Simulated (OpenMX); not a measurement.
```
CELL_PARAMETERS angstrom
3.26513 0.00000 0.00000
0.00000 3.26513 0.00000
0.00000 0.00000 3.26513
ATOMIC_POSITIONS crystal
Al 0.00000 0.00000 0.00000
Al 0.50000 0.50000 0.50000
```

Space group Im-3m; a structure from a database of computed crystals, not necessarily the ambient phase; computed pressure about −4 GPa in this cell.

All numbers below come from OpenMX 3.8.5, Kohn-Sham DFT of a periodic cell, LDA, OpenMX 2013 LDA set.

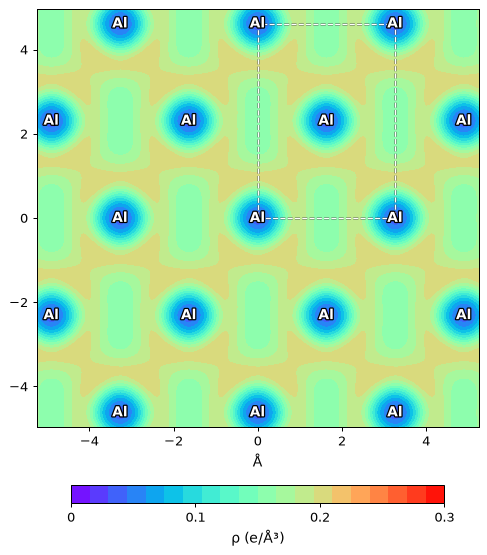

Al. Valence electron density on the (011) plane of the conventional cell.

**What do the fields say about this system?**

- Atoms in the plane: Al.
- Al–Al (2.83 Å): ρ is about 0.2 e/Å³ halfway.
- Between the atoms the lowest density in this plane is 0.15 e/Å³.

The LDA single point behind this took 19 s of wall time on one thread of Arm Neoverse V1. The host was shared, so the time is rough.
